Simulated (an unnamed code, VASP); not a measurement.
# Cross-check of VSb2 between VASP and the unnamed code

One calculation is typed for both programs; each brings its own data sets and cutoff. How far apart do they land?

Method: plane waves, with VASP 6.6.1 beside it; relaxation of cell and atoms at PBEsol, DFT+U, in the unnamed code.

### 1. The starting structure

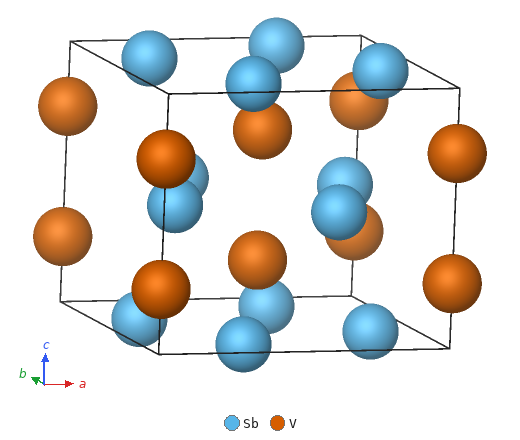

Start, viewed slightly off an axis; antimony blue, vanadium orange. This picture shows the conventional cell, with its axes. Some periodic images of atoms are drawn too.

Coordinates:

```xyz
6
Lattice="-3.2769 3.2769 2.8183 3.2769 -3.2769 2.8183 3.2769 3.2769 -2.8183" Properties=species:S:1:pos:R:3 pbc="T T T"
Sb    1.0203    2.2566    2.8183
Sb    2.2566   -1.0203    2.8183
Sb    2.2566    1.0203    0.0000
Sb    1.0203    4.2972    0.0000
V     0.0000    0.0000    4.2274
V     0.0000    0.0000    1.4091
```

### 2. VASP: relaxation of cell and atoms, PBEsol, DFT+U

The relaxed volume is the usual yardstick between codes: its relative difference is about their pressure difference at one cell divided by the bulk modulus.

Lines of VASP's logs that name or quote its potential files are left out.

The input, INCAR:

```
SYSTEM = VSb2
PREC = Accurate
ENCUT = 450
EDIFF = 1E-07
NELM = 100
ISMEAR = 1
SIGMA = 0.15
LREAL = .FALSE.
ALGO = Normal
GGA = PS
NBANDS = 32
ISPIN = 2
MAGMOM = 0 0 0 0 2 2
LDAU = .TRUE.
LDAUTYPE = 2
LDAUL = -1 2
LDAUU = 0 3.25
LDAUJ = 0 0
LDAUPRINT = 1
LASPH = .TRUE.
LMAXMIX = 4
LORBIT = 11
LWAVE = .FALSE.
LCHARG = .FALSE.
KPAR = 4
IBRION = 2
NSW = 50
ISIF = 3
EDIFFG = -0.002
```

The input, POSCAR:

```
VSb2
1.0
   -3.2769000000      3.2769000000      2.8183000000
    3.2769000000     -3.2769000000      2.8183000000
    3.2769000000      3.2769000000     -2.8183000000
Sb V
4 2
Direct
    0.8443200000      0.6556800000      0.5000000000
    0.3443200000      0.8443200000      0.1886400000
    0.1556800000      0.3443200000      0.5000000000
    0.6556800000      0.1556800000      0.8113600000
    0.7500000000      0.7500000000      0.0000000000
    0.2500000000      0.2500000000      0.0000000000
```

The input, KPOINTS:

```
Automatic mesh
0
Gamma
8 8 8
0 0 0
```

The projector-augmented-wave data sets are Sb and V_sv (PBE family, release 64).

On the command line:

```sh
mpirun -np 4 vasp_std
```

Numbers of over 12 decimals in the logs are rounded to 6 here.

The program printed:

```text
[banner, memory and clock lines left out]
running    4 mpi-ranks, on    1 nodes
 distrk:  each k-point on    1 cores,    4 groups
 distr:  one band on    1 cores,    1 groups

 POSCAR found type information on POSCAR SbV
 POSCAR found :  2 types and       6 ions
|                                                                             |
|               ----> ADVICE to this user running VASP <----                  |
|                                                                             |
|     You enforced a specific xc type in the INCAR file but a different       |
|     [... a line on the potential file left out ...]
|     I HOPE YOU KNOW WHAT YOU ARE DOING!                                     |
|                                                                             |

 LDA part: xc-table for (Slater+PW92), standard interpolation
 POSCAR, INCAR and KPOINTS ok, starting setup
 FFT: planning ... GRIDC
 FFT: planning ... GRID_SOFT
 FFT: planning ... GRID
 WAVECAR not read
 entering main loop
       N       E                     dE             d eps       ncg     rms          rms(c)
DAV:   1     0.410027903884E+03    0.41003E+03   -0.21445E+04  8920   0.118E+03
DAV:   2    -0.870550073010E+01   -0.41873E+03   -0.40036E+03  8576   0.353E+02
DAV:   3    -0.342154051140E+02   -0.25510E+02   -0.24425E+02  9920   0.851E+01
DAV:   4    -0.347950620596E+02   -0.57966E+00   -0.57577E+00  9248   0.129E+01
DAV:   5    -0.348058703785E+02   -0.10808E-01   -0.10796E-01  9864   0.185E+00    0.259E+01
DAV:   6    -0.387142481411E+02   -0.39084E+01   -0.73825E+01 10272   0.524E+01    0.272E+01
DAV:   7    -0.317572821584E+02    0.69570E+01   -0.43096E+01  9920   0.472E+01    0.991E+00
DAV:   8    -0.316915793888E+02    0.65703E-01   -0.27439E+00  8840   0.812E+00    0.373E+00
DAV:   9    -0.316978396266E+02   -0.62602E-02   -0.47628E-01  9760   0.393E+00    0.174E+00
DAV:  10    -0.317209433634E+02   -0.23104E-01   -0.51159E-02  9368   0.127E+00    0.102E+00
DAV:  11    -0.317434712441E+02   -0.22528E-01   -0.77433E-02 10016   0.133E+00    0.411E-01
DAV:  12    -0.317466193042E+02   -0.31481E-02   -0.59775E-03  9144   0.394E-01    0.267E-01
DAV:  13    -0.317479084731E+02   -0.12892E-02   -0.12190E-03 10024   0.139E-01    0.119E-01
DAV:  14    -0.317486489703E+02   -0.74050E-03   -0.11497E-03  8928   0.123E-01    0.593E-02
DAV:  15    -0.317487507003E+02   -0.10173E-03   -0.33940E-04  9792   0.763E-02    0.264E-02
DAV:  16    -0.317487600629E+02   -0.93626E-05   -0.37468E-05  9640   0.296E-02    0.131E-02
DAV:  17    -0.317487626015E+02   -0.25386E-05   -0.51511E-06  9008   0.110E-02    0.702E-03
DAV:  18    -0.317487634210E+02   -0.81954E-06   -0.24091E-06  9560   0.863E-03    0.354E-03
DAV:  19    -0.317487637329E+02   -0.31194E-06   -0.28872E-07  7224   0.285E-03    0.255E-03
DAV:  20    -0.317487638890E+02   -0.15606E-06   -0.55670E-08  4488   0.185E-03    0.105E-03
DAV:  21    -0.317487639205E+02   -0.31464E-07   -0.24121E-08  4416   0.813E-04
   1 F= -.31748764E+02 E0= -.31749078E+02  d E =-.317488E+02  mag=     2.0986
[...]
2 F= -.31750641E+02 E0= -.31751376E+02  d E =-.187730E-02  mag=     2.1283
[...]
3 F= -.31750992E+02 E0= -.31751615E+02  d E =-.222848E-02  mag=     2.1216
[...]
4 F= -.31751484E+02 E0= -.31752141E+02  d E =-.491485E-03  mag=     2.1171
[...]
5 F= -.31751533E+02 E0= -.31752211E+02  d E =-.540630E-03  mag=     2.1151
 curvature:  -0.76 expect dE=-0.198E-05 dE for cont linesearch -0.429E-06
 ZBRENT: interpolating
 opt :   1.3578  next Energy=   -31.751533 (dE=-0.541E-03)
 bond charge predicted
       N       E                     dE             d eps       ncg     rms          rms(c)
DAV:   1    -0.317515345254E+02   -0.15072E-05   -0.39594E-05  8328   0.524E-02    0.913E-03
DAV:   2    -0.317515350727E+02   -0.54735E-06   -0.16987E-05 10200   0.304E-02    0.121E-02
DAV:   3    -0.317515334609E+02    0.16119E-05   -0.61085E-06  9920   0.175E-02    0.209E-03
DAV:   4    -0.317515333272E+02    0.13366E-06   -0.27243E-07  7240   0.337E-03    0.719E-04
DAV:   5    -0.317515333247E+02    0.24766E-08   -0.16649E-08  4128   0.100E-03
   6 F= -.31751533E+02 E0= -.31752209E+02  d E =-.540920E-03  mag=     2.1153
 curvature:  -0.75 expect dE=-0.107E-05 dE for cont linesearch -0.311E-09
 trial: gam= 0.00995 g(F)=  0.221E-06 g(S)=  0.120E-05 ort = 0.610E-06 (trialstep = 0.103E+01)
 search vector abs. value=  0.152E-05
 reached required accuracy - stopping structural energy minimisation
```

OUTCAR, selected parts (step 2):

```text
ion  position               nearest neighbor table
   1  0.844  0.656  0.500-   6 2.85   5 2.85   5 2.85   6 2.85   3 2.89   3 3.32   3 3.32   4 3.48
                             2 3.48   4 3.48   2 3.48   4 3.50   2 3.50   2 3.50   4 3.50
   2  0.344  0.844  0.189-   5 2.85   6 2.85   6 2.85   5 2.85   4 2.89   4 3.32   4 3.32   1 3.48
                             3 3.48   3 3.48   1 3.48   1 3.50   3 3.50   1 3.50   3 3.50
   3  0.156  0.344  0.500-   5 2.85   6 2.85   6 2.85   5 2.85   1 2.89   1 3.32   1 3.32   4 3.48
                             2 3.48   4 3.48   2 3.48   4 3.50   2 3.50   4 3.50   2 3.50
   4  0.656  0.156  0.811-   5 2.85   6 2.85   6 2.85   5 2.85   2 2.89   2 3.32   2 3.32   1 3.48
                             3 3.48   3 3.48   1 3.48   1 3.50   3 3.50   1 3.50   3 3.50
   5  0.750  0.750  0.000-   6 2.82   6 2.82   2 2.85   4 2.85   3 2.85   1 2.85   1 2.85   4 2.85
                             3 2.85   2 2.85
   6  0.250  0.250  0.000-   5 2.82   5 2.82   2 2.85   4 2.85   2 2.85   1 2.85   3 2.85   1 2.85
                             4 2.85   3 2.85

  LATTYP: Found a body centered tetragonal cell.
 ALAT       =     6.5538000000
 C/A-ratio  =     0.8600506576

 Subroutine GETGRP returns: Found 16 space group operations
 (whereof  8 operations were pure point group operations)

The static configuration has the point symmetry C_4h.
 The point group associated with its full space group is D_4h.

 Found     59 irreducible k-points:

   k-points           NKPTS =     59   k-points in BZ     NKDIM =     59   number of bands    NBANDS=     32

   dimension x,y,z NGX =    40 NGY =   40 NGZ =   40
   dimension x,y,z NGXF=    80 NGYF=   80 NGZF=   80

   ENCUT  =  450.0 eV  33.07 Ry    5.75 a.u.   9.38  9.38  9.38*2*pi/ulx,y,z

   NELECT =      46.0000    total number of electrons

 k-points in reciprocal lattice and weights: Automatic mesh
   0.00000000  0.00000000  0.00000000       0.002
   0.12500000  0.00000000  0.00000000       0.016
   0.25000000  0.00000000  0.00000000       0.016
   0.37500000  0.00000000  0.00000000       0.016
   0.50000000  0.00000000  0.00000000       0.008
   0.12500000  0.12500000  0.00000000       0.016
   0.25000000  0.12500000  0.00000000       0.031
   0.37500000  0.12500000 -0.00000000       0.031
   0.50000000  0.12500000  0.00000000       0.031
[...]
-0.37500000 -0.37500000  0.37500000       0.004
   0.50000000  0.50000000  0.50000000       0.002

atom =   5  type =  2  l = 2

 onsite density matrix

spin component  1

  0.5699  0.0000  0.0000 -0.0000 -0.0000
  0.0000  0.2360 -0.0000 -0.0000  0.0000
[...]
o =  0.1484  v =  0.0000  0.0000  0.0000  0.0000  0.0000  0.0000  0.1322 -0.0000 -0.9912  0.0000      0.0000  0.0000  0.0000  0.0000  0.0000  0.0000  0.0000  0.0000  0.0000  0.0000
  o =  0.1484  v =  0.0000  0.0000  0.0000  0.0000  0.0000  0.0000  0.9912  0.0000  0.1322  0.0000      0.0000  0.0000  0.0000  0.0000  0.0000  0.0000  0.0000  0.0000  0.0000  0.0000
  o =  0.1908  v =  0.0000  0.0000  0.0000  0.0000  0.0000  0.0000 -0.0000 -0.0000 -0.0000  1.0000      0.0000  0.0000  0.0000  0.0000  0.0000  0.0000  0.0000  0.0000  0.0000  0.0000
  o =  0.2360  v =  0.0000 -0.9843  0.0000  0.1763 -0.0000  0.0000  0.0000  0.0000  0.0000  0.0000      0.0000  0.0000  0.0000  0.0000  0.0000  0.0000  0.0000  0.0000  0.0000  0.0000
  o =  0.2360  v =  0.0000 -0.1763  0.0000 -0.9843 -0.0000  0.0000  0.0000  0.0000  0.0000  0.0000      0.0000  0.0000  0.0000  0.0000  0.0000  0.0000  0.0000  0.0000  0.0000  0.0000
  o =  0.2978  v =  0.0000  0.0000  0.0000  0.0000  0.0000  0.0000 -0.0000  1.0000 -0.0000  0.0000      0.0000  0.0000  0.0000  0.0000  0.0000  0.0000  0.0000  0.0000  0.0000  0.0000
  o =  0.4782  v =  0.0000  0.0000 -0.0000 -0.0000  1.0000  0.0000  0.0000  0.0000  0.0000  0.0000      0.0000  0.0000  0.0000  0.0000  0.0000  0.0000  0.0000  0.0000  0.0000  0.0000
  o =  0.5699  v =  1.0000  0.0000  0.0000  0.0000  0.0000  0.0000  0.0000  0.0000  0.0000  0.0000      0.0000  0.0000  0.0000  0.0000  0.0000  0.0000  0.0000  0.0000  0.0000  0.0000
  o =  0.6325  v =  0.0000 -0.0000 -1.0000 -0.0000  0.0000  0.0000  0.0000  0.0000  0.0000  0.0000      0.0000  0.0000  0.0000  0.0000  0.0000  0.0000  0.0000  0.0000  0.0000  0.0000

 average (electrostatic) potential at core
       1 -82.4013       2 -82.4013       3 -82.4013       4 -82.4013       5 -70.5430
       6 -70.5430

 E-fermi :  10.3340

 spin component 1
 k-point     1 :       0.0000    0.0000    0.0000
  band No.  band energies     occupation
    ...
     20       7.2542      1.00000
     21       7.8179      1.00000
     22       7.8569      1.00000
     23       9.0971      1.00000
     24       9.1945      1.00000
     25      10.7929     -0.00007
     26      10.8151     -0.00003
     27      11.0532     -0.00000
     28      11.0532     -0.00000
     29      11.1662     -0.00000
    ...

 k-point     2 :       0.1250    0.0000    0.0000
  band No.  band energies     occupation
    ...
     20       7.4727      1.00000
     21       7.8092      1.00000
     22       7.9201      1.00000
     23       9.2245      1.00000
     24       9.3134      1.00000
     25      10.7390     -0.00045
     26      10.8577     -0.00000
     27      10.8784     -0.00000
     28      11.0077     -0.00000
     29      11.2870     -0.00000
    ...

 k-point     3 :       0.2500    0.0000    0.0000
  band No.  band energies     occupation
    ...
     20       7.8662      1.00000
     21       8.1458      1.00000
     22       8.4497      1.00000
     23       9.3542      1.00000
     24       9.5615      1.00000
     25      10.6438     -0.00644
     26      10.6760     -0.00292
     27      10.7628     -0.00020
     28      11.2364     -0.00000
     29      11.3963     -0.00000
    ...

 k-point     4 :       0.3750    0.0000    0.0000
  band No.  band energies     occupation
    ...
     20       8.1299      1.00000
     21       8.6051      1.00000
     22       9.0384      1.00000
     23       9.6695      1.00000
     24       9.6891      1.00000
     25      10.4143      0.11123
     26      10.4711     -0.01378
     27      10.8149     -0.00003
     28      11.3447     -0.00000
     29      11.5823     -0.00000
    ...

 k-point     5 :       0.5000    0.0000    0.0000
  band No.  band energies     occupation
    ...
     22       9.0287      1.00000
     23       9.9032      1.00019
     24       9.9032      1.00019
     25      10.1170      1.02994
     26      10.1170      1.02994
     27      11.1314     -0.00000
     28      11.1314     -0.00000
     29      11.7243     -0.00000
     30      11.7243     -0.00000
     31      12.8054     -0.00000
    ...

 k-point     6 :       0.1250    0.1250    0.0000
  band No.  band energies     occupation
    ...
     20       7.9032      1.00000
     21       8.0102      1.00000
     22       8.4110      1.00000
     23       9.1183      1.00000
     24       9.5188      1.00000
     25      10.6300     -0.00871
     26      10.7231     -0.00075
     27      10.7307     -0.00059
     28      11.0934     -0.00000
     29      11.6424     -0.00000
    ...

  Total        0.0083161      0.0083161     -0.0032868      0.0000000      0.0000000      0.0000000
  in kB        0.1093195      0.1093195     -0.0432069      0.0000000      0.0000000      0.0000000
  external PRESSURE =       0.0584774 kB  Pullay stress =       0.0000000 kB

  energy-cutoff  :      450.00
  volume of cell :      121.88
      direct lattice vectors                 reciprocal lattice vectors
    -3.281847546  3.281847546  2.829003174     0.000000000  0.152353207  0.176740700
     3.281847546 -3.281847546  2.829003174     0.152353207  0.000000000  0.176740700
     3.281847546  3.281847546 -2.829003174     0.152353207  0.152353207  0.000000000

 POSITION                                       TOTAL-FORCE (eV/Angst)
 -----------------------------------------------------------------------------------
      1.01689      2.26496      2.82900        -0.000756      0.000756      0.000000
      2.26496     -1.01689      2.82900         0.000756      0.000756      0.000000
      2.26496      1.01689     -0.00000         0.000756     -0.000756      0.000000
      1.01689      4.29874     -0.00000        -0.000756     -0.000756     -0.000000
      0.00000      0.00000      4.24350        -0.000000     -0.000000      0.000000
      0.00000      0.00000      1.41450        -0.000000     -0.000000      0.000000
 -----------------------------------------------------------------------------------
    total drift:                               -0.000000     -0.000000      0.000000

  FREE ENERGIE OF THE ION-ELECTRON SYSTEM (eV)
  ---------------------------------------------------
  free  energy   TOTEN  =       -31.7515333247 eV

  energy  without entropy=      -31.7535608166  energy(sigma->0) =      -31.75220916

 reached required accuracy - stopping structural energy minimisation

 total charge
# of ion       s       p       d       tot
------------------------------------------
    1        1.158   1.241   0.056   2.455
    2        1.158   1.241   0.056   2.455
    3        1.158   1.241   0.056   2.455
    4        1.158   1.241   0.056   2.455
    5        2.219   6.158   3.057  11.434
    6        2.219   6.158   3.057  11.434
--------------------------------------------------
tot          9.071  17.280   6.339  32.690

 magnetization (x)
# of ion       s       p       d       tot
------------------------------------------
    1       -0.010  -0.075   0.002  -0.083
    2       -0.010  -0.075   0.002  -0.083
    3       -0.010  -0.075   0.002  -0.083
    4       -0.010  -0.075   0.002  -0.083
    5        0.013   0.009   1.217   1.239
    6        0.013   0.009   1.217   1.239
--------------------------------------------------
tot         -0.014  -0.281   2.442   2.147

[... 6 further parts left out ...]
```

(Part 1 of 2 ends here.)

[Lines on the potential files, build, host, timing and source positions are cut from VASP's logs without a mark.]

[Logs are printed without paths, hosts, clocks, repeated set-up lines and the standing remarks that a program may print on its own settings, such as how far it seeks lower states.]

[Hosts, paths, dates, database ids (printed as entryN), source tags and the programs' standing remarks are cut or masked in the printed files.]
